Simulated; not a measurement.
CH$_{5}$BOSSi: single-point calculation

CH$_{5}$BOSSi, computed with RKS PBE0-D4/def2-TZVPP.

The geometry comes from this level: PBE0-D4/def2-TZVP.

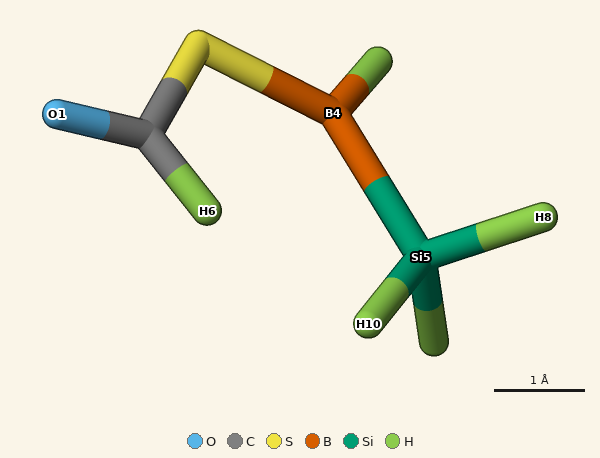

Figure 1. The structure (stick view, seen at a tilt; atoms are numbered from 1 in the order of the input).

### The input
```yaml
crystal:
  periodic: [false, false, false]
  atoms:
    - {symbol: O, position_ang: [-2.080740, 2.150490, 1.388281]}
    - {symbol: C, position_ang: [-1.358592, 1.342092, 0.902136]}
    - {symbol: S, position_ang: [-1.742325, -0.417940, 0.905517]}
    - {symbol: B, position_ang: [-0.376306, -1.167451, 0.074172]}
    - {symbol: Si, position_ang: [1.294751, -0.403464, -0.746836]}
    - {symbol: H, position_ang: [-0.399289, 1.576419, 0.408385]}
    - {symbol: H, position_ang: [-0.500267, -2.355043, 0.002874]}
    - {symbol: H, position_ang: [1.307425, -0.798485, -2.182293]}
    - {symbol: H, position_ang: [2.456380, -1.048415, -0.075084]}
    - {symbol: H, position_ang: [1.481963, 1.070598, -0.674253]}
basis:
  gaussian: {orbitals: def2-TZVPP}
hamiltonian: {xc: pbe0, dispersion: d4}
output: {orbitals: {seedname: orbitals}}
```

Launch command:
```bash
dft run in.yaml --threads 4 --pin off --events-out ev --progress --plain --max-ram 10444MiB
```

### Log
```
Functional definition: PBE0
  name "PBE0"
  cite "Adamo & Barone, J. Chem. Phys. 110, 6158 (1999) doi:10.1063/1.478522"
  cite "Perdew, Burke & Ernzerhof, Phys. Rev. Lett. 77, 3865 (1996) doi:10.1103/PhysRevLett.77.3865"
  parent pbe
  parameter a = 0.25
  parameter kappa = 0.804
  parameter beta = 0.06672455060314922
  exchange = (1 - a)*pbe_x(kappa = kappa, mu = beta*pi^2/3) + a*exact_x
  correlation = pbe_c(beta = beta)
1401 factors; their error is unknown
mean field evaluation 1: about -22540.9562 eV, gradient 4.5e1 eV
mean field evaluation 2: about -22532.4530 eV, gradient 8.1e1 eV
mean field evaluation 4: about -22544.8861 eV, gradient 4.8e0 eV
mean field evaluation 8: about -22544.9411 eV, gradient 3.1e-1 eV
mean field evaluation 16: about -22544.9715 eV, gradient 1.3e-4 eV
mean field -22544.97146142 eV, -828.5124196766 hartree, gradient 2.2e-5 eV, S^2 0.000000; 0 other end points of the search recorded, 0 dependent functions left out
reference -22544.97149400 eV, -828.5124208739 hartree; 27, 27 occupied and 220, 220 virtual orbitals, 1401 factors
Total energy: -22545.17468628 eV, -828.5198880527 hartree
```

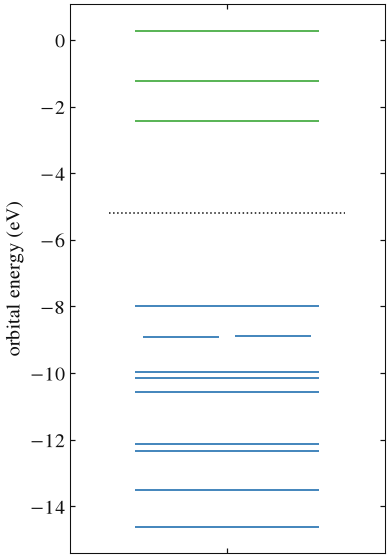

Figure 2. Orbital energies near the frontier; the dotted line parts filled from empty levels, and levels within 0.02 eV of each other stand side by side. Highest filled −7.98 eV, lowest empty −2.43 eV, 5.55 eV apart.

### Results in brief

```json
{"quantity": "outcome", "value": "converged"}
{"quantity": "total energy", "value": "−22545.1747 eV"}
{"quantity": "mean-field energy", "value": "−22544.9715 eV"}
{"quantity": "dispersion energy", "value": "−0.2032 eV"}
{"quantity": "SCF solution under orbital rotations", "value": "stable"}
{"quantity": "HOMO", "value": "−7.98 eV"}
{"quantity": "LUMO", "value": "−2.43 eV"}
{"quantity": "hardware", "value": "4 threads of AMD EPYC, 149 GiB of memory available, shared host"}
{"quantity": "wall time", "value": "1.6 s (CPU time 5.5 s)"}
{"quantity": "peak memory", "value": "0.63 GiB"}
```
